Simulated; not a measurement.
## Zr (P6_3/mmc, 2 atoms in the cell): energy less the reference against strain, fitted and tested on a withheld row

System: Zr (P6_3/mmc, 2 atoms in the cell), 2 Zr in the cell. From the study “Zr (P6_3/mmc, 2 atoms in the cell): modes against biaxial strain in the (0001) plane, that of a and b”.

Method: DFT PBEsol, scalar-relativistic, plane waves, PAW; PAW set soft_1. Settings shared by all rows: cutoff 420 eV, 15×15×8 k-mesh. The PAW files were made for PBE; the program adapts parts of them to the functional of the run, but their partial waves stay those of PBE, an approximation that was not tested in this session. Only the zone centre was solved, so an instability at another wavevector cannot show here.

Stress is positive in compression; energies are extrapolated to zero smearing, and E0 is that at rest; the edges not held and the atoms are relaxed in each cell; all runs use 15×15×8 k points and Methfessel-Paxton smearing of 0.2 eV.

The table, with one value held back:

```
strain (%)  energy less the reference (meV/atom)
        -4                                 31.50
        -3                                 18.03
        -2                                  8.18
        -1                                  2.10
         0                                  0.00
         1                                  2.18
         2                                  8.65
         3                                 19.29
         4                                     ?
```

Q: Choose a law, fit it, and give the withheld energy less the reference (strain = 4 %).

**Law.** Counted from rest, the energy starts with the square of the strain, and a cubic term holds the first anharmonic part. In symbols, E = c2 x² + c3 x³, x in %, with energy less the reference in meV/atom.

**Fit.** Least squares on 7 rows gives c2 = 2.075 and c3 = 0.025803.

```csv
strain (%),computed,fit,computed − fit
-4,31.50,31.549,-0.049
-3,18.03,17.978,0.052
-2,8.18,8.094,0.086
-1,2.10,2.049,0.051
1,2.18,2.101,0.079
2,8.65,8.506,0.144
3,19.29,19.372,-0.082
```

The cubic term is positive, so stretching costs more than compression of the same size.

**Prediction.** At strain = 4 % the law predicts 34.851 meV/atom. The computed value is 33.93 meV/atom, 0.921 below the prediction. The row lies beyond the fitted rows, so this is an extrapolation. The miss is 11 times the rms residual of the fit, 0.083.

So the prediction fails: the law follows the fitted rows but not this one.

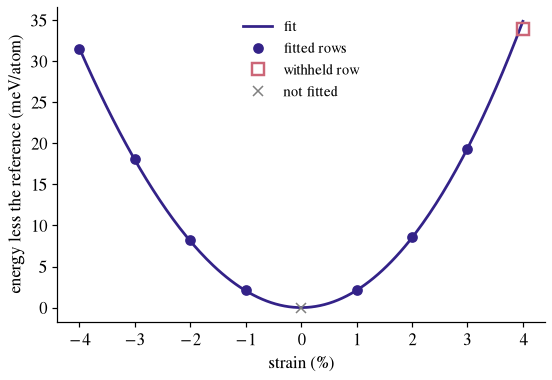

The rows, the fitted law and the withheld row.

Measured cost of this study's runs, whether or not they are used above (PBEsol, Zr, 2 atoms, k-mesh 15×15×8, cutoff 420 eV), all on 4 threads of Arm Neoverse V1, shared host:

| run | runs | wall time |
| --- | --- | --- |
| cell relaxation | 10 | 5.3 to 8 s each |
| DFPT phonons | 9 | 18 to 19 s each |

[Logs are printed without paths, hosts, clocks, repeated set-up lines and the standing remarks that a program may print on its own settings, such as how far it seeks lower states.]

[Hosts, paths, dates, database ids (printed as entryN), source tags and the programs' standing remarks are cut or masked in the printed files.]
